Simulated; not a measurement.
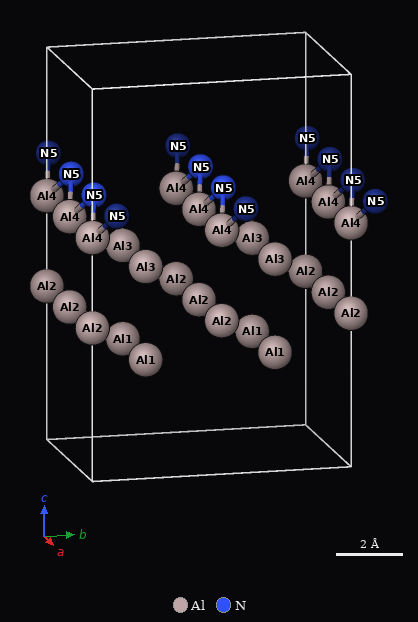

Figure 1. The structure as given in the input (ball-and-stick view of the 2 × 2 repeat of the cell, with the vacuum cut short, seen slightly off an axis; neighbours outside the cell are drawn fainter; atoms are numbered from 1 in the order of the input). An atom can appear more than once, as a periodic image.

Run report: Al$_{4}$N, geometry relaxation (part 1 of 2)

System: Al$_{4}$N (slab, 5 atoms in the cell).
Method: DFT PBE, scalar-relativistic, plane waves, PAW, PAW set soft_1, no spin polarisation.

The structure derives from an entry of the Crystallography Open Database. The input holds or restrains some coordinates. Forces given for the steps count only the free coordinates. Figures and captions count atoms from 1; the log counts them from 0 in places.

Input file
```yaml
crystal:
  lattice:
    - [2.8567582918, 0.0, 0.0]
    - [0.0, 4.0400663207, 0.0]
    - [0.0, 0.0, 19.7432786975]
  atoms:
    - { symbol: Al, position: [0.5, 0.5, 0.2026005944] }
    - { symbol: Al, position: [0.0, 0.0, 0.2749482105] }
    - { symbol: Al, position: [0.5, 0.5, 0.3495466415] }
    - { symbol: Al, position: [0.0, 0.0, 0.417523291] }
    - { symbol: "N", position: [0.5, 0.1, 0.4670260338] }
basis:
  ecutwfc: 420
kpoints:
  mp_grid: { grid: [9, 7, 1] }
hamiltonian:
  xc: pbe
  pseudopotentials: { kind: paw, paw: { folder: soft_1 } }
scf:
  occupations: { method: gaussian, width: 0.1 }
output:
  forces: true
  eigenvalues: true
relax:
  adjacent_minimum: "off"
  f_tol: 0.025
  max_steps: 16
  constraints: [{ sites: [0, 1, 2, 3] }, { sites: [4], fix: xy }]
efield:
  axis: 3
  dipole_correction: true
  ramp_width: 0.04
```

Run on 1 thread of Arm Neoverse V2, 24 GiB of memory available, shared host.

Run as:
```bash
dft run input.yaml --threads 1 --pin off --max-ram 3072MiB --backend cpu --events-out ev --progress --plain --runs-dir out
```

The program's output
```
Engine: dft, aarch64-unknown-linux-gnu
Pseudopotentials: kind: paw
Pseudopotential: Al, paw, valence charge 3, recommended cutoff 420 eV (normal), [file]
Pseudopotential: N, paw, valence charge 5, recommended cutoff 420 eV (normal), [file]
Functional definition: PBE
  parameter kappa = 0.804
  parameter beta = 0.06672455060314922
  exchange = pbe_x(kappa = kappa, mu = beta*pi^2/3)
  correlation = pbe_c(beta = beta)
Crystal: 5 atoms, lattice volume = 227.867 Å³
Basis set: ecut = 420 eV, 4481 PW (Γ), exchange–correlation on 40×60×270 points (8 copies of the dense FFT grid, shifted against one another)
Bands: 14, of which v1, the nominal top of the filled ones, is band 9 counted from 1 (8 counted from 0)
Symmetry: 2 space group operations
Space group: Pm (ITA 6), of the structure as read, at distance tolerance 6.1e-5 Å
k-points: 20 of 63 (time reversal used)
Non-local potential: Al, projectors of the file, l = 0: 2, l = 1: 2, l = 2: 1
Non-local potential: N, projectors of the file, l = 0: 2, l = 1: 2, l = 2: 1
PAW form: soft (Blöchl's): semilocal exchange-correlation on the pseudo side does not see the compensation charge
PAW one-centre angular grid: Al, 110 points (default); XC on 64 Gauss nodes
PAW one-centre angular grid: N, 110 points (default); XC on 64 Gauss nodes
Initial density: superposition of atomic densities (neutral atoms: chi_scale 0, normalization atom)
Initial wavefunctions: pseudopotential atomic-orbital guess
Functional: x = pbe(κ = 0.804, μ = 0.2195149727645171), c = pbe(β = 0.06672455060314922)
SCF iter   1: F=—  HF=-2536.576255 eV  |F-HF|=—  |Δ(HF+E_count)|=         —  Δρ=7.01e-2  dr2=3.86e1  ethr=3.10e-3  p=-0.000 e·Å  D=-1.45e-6 V/Å  ΔV_dip=0.00 eV  dr2_dipole=1.18e1  V_vac-E_F(+/−)=7.19/7.19 eV  ⟨swp⟩=8.4  Hψ=2302  notcnv=0
efield: sawtooth ramp at fractional position 0.8148 (placed from the atoms, in the widest stretch of the axis that holds none; the zero of the levels goes with the place), width 0.0400; the density the first Hamiltonian is built on has a dipole p = -0.000 e·Å; the dipole correction subtracts the counter field D = -1.45e-6 V/Å, which shifts the + side's vacuum level by +0.00 eV against the − side's; the planar-averaged density in the ramp window peaks in size at 9.9e-7 e/Å³
preconditioner: auto → LDOS  [metal: Δε(μ)=0.045 eV  Ē_g=7.350 eV  σ=0.100 eV  W_gap=0.25  n_scr=20 (ndim 8)  ℏωp=9.5 eV  f_vac=0.519  D(μ)=2.21/eV (n_scr^D=8)  β→1.0]
SCF iter   2: F=—  HF=-2536.727528 eV  |F-HF|=—  |Δ(HF+E_count)|=   1.51e-1  Δρ=9.93e-2  dr2=1.17e2  ethr=3.10e-3  p=-0.408 e·Å  D=-3.24e-1 V/Å  ΔV_dip=6.40 eV  dr2_dipole=4.59e1  V_vac-E_F(+/−)=7.82/1.41 eV  ⟨swp⟩=5.0  Hψ=1118  notcnv=0  defer=21  recentre
SCF iter   3: F=—  HF=-2532.921807 eV  |F-HF|=—  |Δ(HF+E_count)|=    3.81e0  Δρ=3.20e-2  dr2=1.36e1  ethr=3.10e-3  p=-0.060 e·Å  D=-4.79e-2 V/Å  ΔV_dip=0.95 eV  dr2_dipole=5.07e0  V_vac-E_F(+/−)=6.89/5.94 eV  ⟨swp⟩=4.0  Hψ=991  notcnv=0  defer=17
SCF iter   4: F=—  HF=-2531.840438 eV  |F-HF|=—  |Δ(HF+E_count)|=    1.08e0  Δρ=8.83e-3  dr2=1.35e0  ethr=3.10e-3  p=-0.140 e·Å  D=-1.12e-1 V/Å  ΔV_dip=2.20 eV  dr2_dipole=6.10e-1  V_vac-E_F(+/−)=7.17/4.97 eV  ⟨swp⟩=3.4  Hψ=699  notcnv=0  defer=19
SCF iter   5: F=—  HF=-2531.749397 eV  |F-HF|=—  |Δ(HF+E_count)|=   9.10e-2  Δρ=1.58e-3  dr2=3.27e-2  ethr=3.10e-3  p=-0.190 e·Å  D=-1.51e-1 V/Å  ΔV_dip=2.98 eV  dr2_dipole=1.81e-2  V_vac-E_F(+/−)=7.37/4.38 eV  ⟨swp⟩=1.3  Hψ=413  notcnv=0  defer=19
SCF iter   6: F=—  HF=-2531.747638 eV  |F-HF|=—  |Δ(HF+E_count)|=   1.76e-3  Δρ=4.04e-4  dr2=3.97e-4  ethr=1.92e-4  p=-0.210 e·Å  D=-1.67e-1 V/Å  ΔV_dip=3.29 eV  dr2_dipole=7.27e-5  V_vac-E_F(+/−)=7.48/4.19 eV  ⟨swp⟩=2.3  Hψ=475  notcnv=0  defer=19
SCF iter   7: F=—  HF=-2531.747731 eV  |F-HF|=—  |Δ(HF+E_count)|=   9.29e-5  Δρ=2.05e-4  dr2=9.07e-4  ethr=2.33e-6  p=-0.209 e·Å  D=-1.66e-1 V/Å  ΔV_dip=3.28 eV  dr2_dipole=4.56e-4  V_vac-E_F(+/−)=7.47/4.19 eV  ⟨swp⟩=2.5  Hψ=514  notcnv=0  defer=19
SCF iter   8: F=—  HF=-2531.747678 eV  |F-HF|=—  |Δ(HF+E_count)|=   5.26e-5  Δρ=6.66e-5  dr2=2.45e-5  ethr=2.33e-6  p=-0.211 e·Å  D=-1.68e-1 V/Å  ΔV_dip=3.31 eV  dr2_dipole=1.20e-5  V_vac-E_F(+/−)=7.48/4.17 eV  ⟨swp⟩=1.1  Hψ=276  notcnv=0  defer=19
SCF iter   9: F=-2531.747675 eV  HF=-2531.747677 eV  |F-HF|=1.93e-6  |Δ(HF+E_count)|=   1.32e-6  Δρ=1.32e-5  dr2=1.97e-6  ethr=9.19e-8  p=-0.212 e·Å  D=-1.68e-1 V/Å  ΔV_dip=3.32 eV  dr2_dipole=4.55e-7  V_vac-E_F(+/−)=7.49/4.16 eV  ⟨swp⟩=15.6  Hψ=2294  notcnv=0
SCF 1 converged in 9 iterations: F = -2531.747675 eV  dr2 = 1.97e-6
  greatest PAW one-centre occupation: 0.831 electrons in one spin orbital (limit 2), on the N atom at site 4 (counted from 0), in its partial waves of l = 0
relax step   1: F+E_penalty+E_count = -2531.74767510 eV  Δ(F+E_penalty+E_count) = +0.000e0 eV  max|allowed force component| = 1.782e0 eV/Å  Δτ_max = 0.0000 Å  (9 SCF iters, dr2 threshold 1.56e-5 eV, accepted)
Initial density: handed on by an earlier stage of this run
Initial wavefunctions: those handed on with the density
iter 1 solved again at ethr=3.95e-4 eV; its pass at ethr=3.10e-3 eV (dr2=6.71e-2 eV) is discarded
SCF iter   1: F=—  HF=-2531.832936 eV  |F-HF|=—  |Δ(HF+E_count)|=         —  Δρ=4.28e-3  dr2=6.89e-2  ethr=3.95e-4  p=-0.212 e·Å  D=-1.68e-1 V/Å  ΔV_dip=3.32 eV  dr2_dipole=1.07e-2  V_vac-E_F(+/−)=7.52/4.19 eV  ⟨swp⟩=1.0  Hψ=1240  notcnv=0  defer=20
efield: sawtooth ramp at fractional position 0.8148 (handed on by an earlier solve), width 0.0400; the density the first Hamiltonian is built on has a dipole p = -0.212 e·Å; the dipole correction subtracts the counter field D = -1.68e-1 V/Å, which shifts the + side's vacuum level by +3.32 eV against the − side's; the planar-averaged density in the ramp window peaks in size at 1.4e-6 e/Å³
preconditioner: auto → LDOS  [metal: Δε(μ)=0.120 eV  Ē_g=7.244 eV  σ=0.100 eV  W_gap=0.47  n_scr=20 (ndim 8)  ℏωp=10.1 eV  f_vac=0.545  D(μ)=3.40/eV (n_scr^D=16)  β→1.0]
SCF iter   2: F=—  HF=-2531.823050 eV  |F-HF|=—  |Δ(HF+E_count)|=   9.89e-3  Δρ=1.82e-3  dr2=7.09e-3  ethr=3.95e-4  p=-0.205 e·Å  D=-1.62e-1 V/Å  ΔV_dip=3.21 eV  dr2_dipole=1.17e-3  V_vac-E_F(+/−)=7.37/4.16 eV  ⟨swp⟩=2.2  Hψ=469  notcnv=0  defer=20
SCF iter   3: F=—  HF=-2531.823039 eV  |F-HF|=—  |Δ(HF+E_count)|=   1.15e-5  Δρ=7.37e-4  dr2=2.37e-3  ethr=4.17e-5  p=-0.207 e·Å  D=-1.64e-1 V/Å  ΔV_dip=3.24 eV  dr2_dipole=4.36e-4  V_vac-E_F(+/−)=7.40/4.16 eV  ⟨swp⟩=2.1  Hψ=461  notcnv=0  defer=20
SCF iter   4: F=—  HF=-2531.822807 eV  |F-HF|=—  |Δ(HF+E_count)|=   2.32e-4  Δρ=1.35e-4  dr2=1.10e-4  ethr=1.39e-5  p=-0.206 e·Å  D=-1.64e-1 V/Å  ΔV_dip=3.23 eV  dr2_dipole=3.47e-5  V_vac-E_F(+/−)=7.38/4.15 eV  ⟨swp⟩=2.6  Hψ=432  notcnv=0  defer=20
SCF iter   5: F=-2531.822828 eV  HF=-2531.822827 eV  |F-HF|=1.55e-6  |Δ(HF+E_count)|=   1.97e-5  Δρ=3.20e-5  dr2=1.77e-6  ethr=5.88e-7  p=-0.206 e·Å  D=-1.64e-1 V/Å  ΔV_dip=3.23 eV  dr2_dipole=1.14e-9  V_vac-E_F(+/−)=7.38/4.15 eV  ⟨swp⟩=10.2  Hψ=1853  notcnv=0
SCF 2 converged in 5 iterations: F = -2531.822828 eV  dr2 = 1.77e-6
  greatest PAW one-centre occupation: 0.830 electrons in one spin orbital (limit 2), on the N atom at site 4 (counted from 0), in its partial waves of l = 0
relax step   2: F+E_penalty+E_count = -2531.82282819 eV  Δ(F+E_penalty+E_count) = -7.515e-2 eV  max|allowed force component| = 1.223e0 eV/Å  Δτ_max = 0.0499 Å  (5 SCF iters, dr2 threshold 1.00e-4 eV, accepted)
iter 1 solved again at ethr=1.30e-3 eV; its pass at ethr=3.10e-3 eV (dr2=2.20e-1 eV) is discarded
SCF iter   1: F=—  HF=-2531.928504 eV  |F-HF|=—  |Δ(HF+E_count)|=         —  Δρ=8.36e-3  dr2=2.36e-1  ethr=1.30e-3  p=-0.206 e·Å  D=-1.64e-1 V/Å  ΔV_dip=3.23 eV  dr2_dipole=2.63e-2  V_vac-E_F(+/−)=7.44/4.21 eV  ⟨swp⟩=1.0  Hψ=1447  notcnv=0  defer=20
efield: sawtooth ramp at fractional position 0.8148 (handed on by an earlier solve), width 0.0400; the density the first Hamiltonian is built on has a dipole p = -0.206 e·Å; the dipole correction subtracts the counter field D = -1.64e-1 V/Å, which shifts the + side's vacuum level by +3.23 eV against the − side's; the planar-averaged density in the ramp window peaks in size at 1.1e-6 e/Å³
preconditioner: auto → LDOS  [metal: Δε(μ)=0.027 eV  Ē_g=7.415 eV  σ=0.100 eV  W_gap=0.15  n_scr=20 (ndim 8)  ℏωp=10.1 eV  f_vac=0.549  D(μ)=3.03/eV (n_scr^D=8)  β→1.0]
SCF iter   2: F=—  HF=-2531.889421 eV  |F-HF|=—  |Δ(HF+E_count)|=   3.91e-2  Δρ=3.74e-3  dr2=2.74e-2  ethr=1.30e-3  p=-0.186 e·Å  D=-1.47e-1 V/Å  ΔV_dip=2.91 eV  dr2_dipole=2.89e-3  V_vac-E_F(+/−)=7.05/4.14 eV  ⟨swp⟩=2.1  Hψ=521  notcnv=0  defer=20
SCF iter   3: F=—  HF=-2531.886314 eV  |F-HF|=—  |Δ(HF+E_count)|=   3.11e-3  Δρ=1.09e-3  dr2=6.62e-3  ethr=1.61e-4  p=-0.193 e·Å  D=-1.53e-1 V/Å  ΔV_dip=3.02 eV  dr2_dipole=1.32e-3  V_vac-E_F(+/−)=7.17/4.15 eV  ⟨swp⟩=2.0  Hψ=571  notcnv=0  defer=20
SCF iter   4: F=—  HF=-2531.885954 eV  |F-HF|=—  |Δ(HF+E_count)|=   3.59e-4  Δρ=4.24e-4  dr2=1.32e-3  ethr=3.89e-5  p=-0.192 e·Å  D=-1.52e-1 V/Å  ΔV_dip=3.00 eV  dr2_dipole=3.31e-4  V_vac-E_F(+/−)=7.14/4.14 eV  ⟨swp⟩=2.3  Hψ=388  notcnv=0  defer=20
SCF iter   5: F=-2531.885882 eV  HF=-2531.885905 eV  |F-HF|=2.26e-5  |Δ(HF+E_count)|=   4.95e-5  Δρ=4.80e-5  dr2=2.30e-5  ethr=5.50e-7  p=-0.192 e·Å  D=-1.52e-1 V/Å  ΔV_dip=3.00 eV  dr2_dipole=7.60e-6  V_vac-E_F(+/−)=7.14/4.13 eV  ⟨swp⟩=12.4  Hψ=1900  notcnv=0
SCF 3 converged in 5 iterations: F = -2531.885882 eV  dr2 = 2.30e-5
relax step   3: F+E_penalty+E_count = -2531.88588229 eV  Δ(F+E_penalty+E_count) = -6.305e-2 eV  max|allowed force component| = 2.149e-2 eV/Å  Δτ_max = 0.1006 Å  (5 SCF iters, dr2 threshold 9.35e-5 eV, accepted)
iter 1 solved again at ethr=1.37e-7 eV; its pass at ethr=3.10e-3 eV (dr2=2.33e-5 eV) is discarded
```
